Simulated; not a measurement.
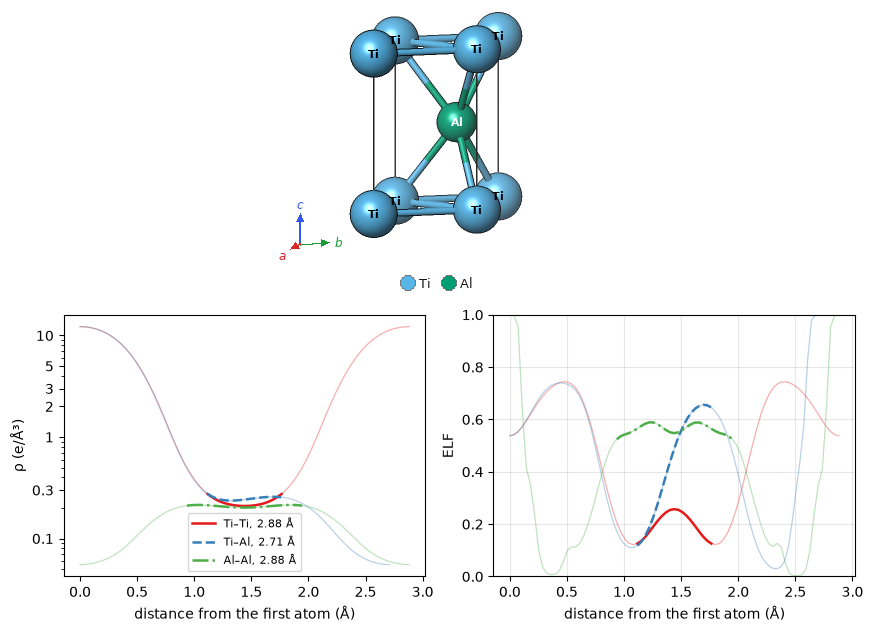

Figure 1: TiAl. Valence pseudo-density and ELF along straight lines between neighbouring atoms. Thin, pale parts lie inside the atomic spheres. The structure is drawn too.

Space group P-6m2; a structure from a database of computed crystals, not necessarily the ambient phase; computed pressure about 12 GPa in this cell; computed without spin polarisation; PAW files of the earlier set (soft_1).

All numbers below come from DFT PBE, scalar-relativistic, plane waves, PAW.

In a PAW calculation such maps are meaningful between the atoms, not at the nuclei.

Compare the contacts.

Answer. Ti–Ti (2.88 Å): ρ is about 0.21 e/Å³ halfway; the ELF is about 0.25 at the midpoint; no shared electron pair shows on this line.
Ti–Al (2.71 Å): ρ is about 0.24 e/Å³ halfway; the ELF is about 0.35 at the midpoint.
Al–Al (2.88 Å): the density is about 0.2 e/Å³ at the midpoint; the ELF is about 0.55 at the midpoint.

Cost: a run of the PBE single point behind this (2 atoms in its input) took 4 s of wall time on one thread of AMD EPYC 9R45 (Zen 5), with a peak memory of 0.47 GiB. The host was shared, and the program was a development build.
